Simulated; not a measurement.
# ε₂ of ZnSnO₃ by LDA, PBE and r²SCAN

ZnSnO₃, trigonal, space group R3c (No. 161), a = 5.351 Å and c = 14.224 Å. The same cell was run with LDA, PBE and r²SCAN on 6 × 6 × 6 k-points, from independent transitions between the bands. The plot shows ε₂ for a field across the optic axis.

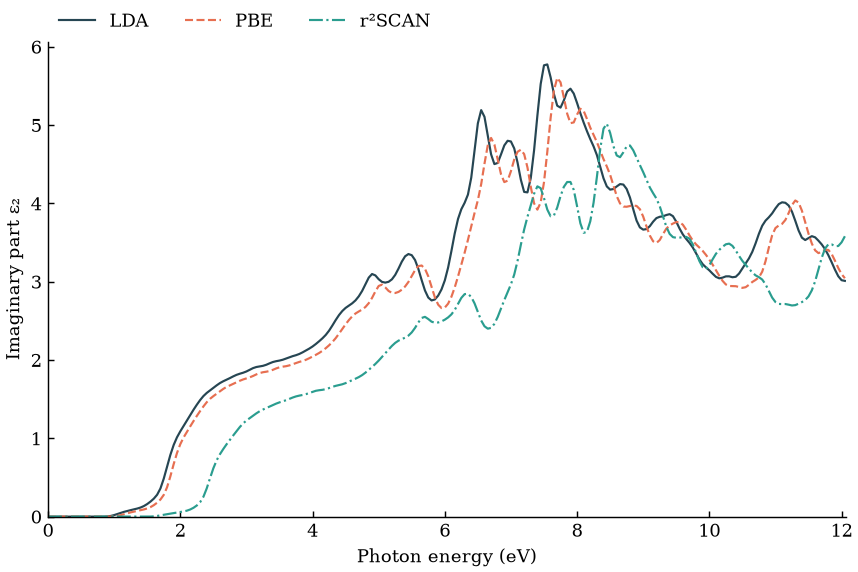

| functional | smallest vertical gap (eV) | ε∞, field across the optic axis |
| --- | --- | --- |
| LDA | 0.98 | 5.44 |
| PBE | 1.07 | 5.24 |
| r²SCAN | 1.64 | 4.54 |

r²SCAN opens the widest vertical gap, 1.64 eV, 0.66 eV more than LDA, and has the lowest ε∞. Small bumps can be left over from the k-mesh. Excitons are missing, so measured absorption is stronger near its onset. Local fields are left out. All of these functionals as a rule give too small a gap. Spin–orbit coupling, sizeable for Sn, isn't included.

The run says nothing on whether this crystal structure is the stable one.

Values given without a source come from calculations.

What the underlying runs cost (SCF and optical response, ZnSnO3, 10 atoms, k-mesh 5×5×5, dense mesh 6×6×6), all on 4 threads of Intel Xeon 6975P-C (Granite Rapids), shared host:

| level | cutoff | wall time |
| --- | --- | --- |
| PBE | 420 eV | 39 s |
| LDA | 420 eV | 38 s |
| r2SCAN | 500 eV | 64 s |
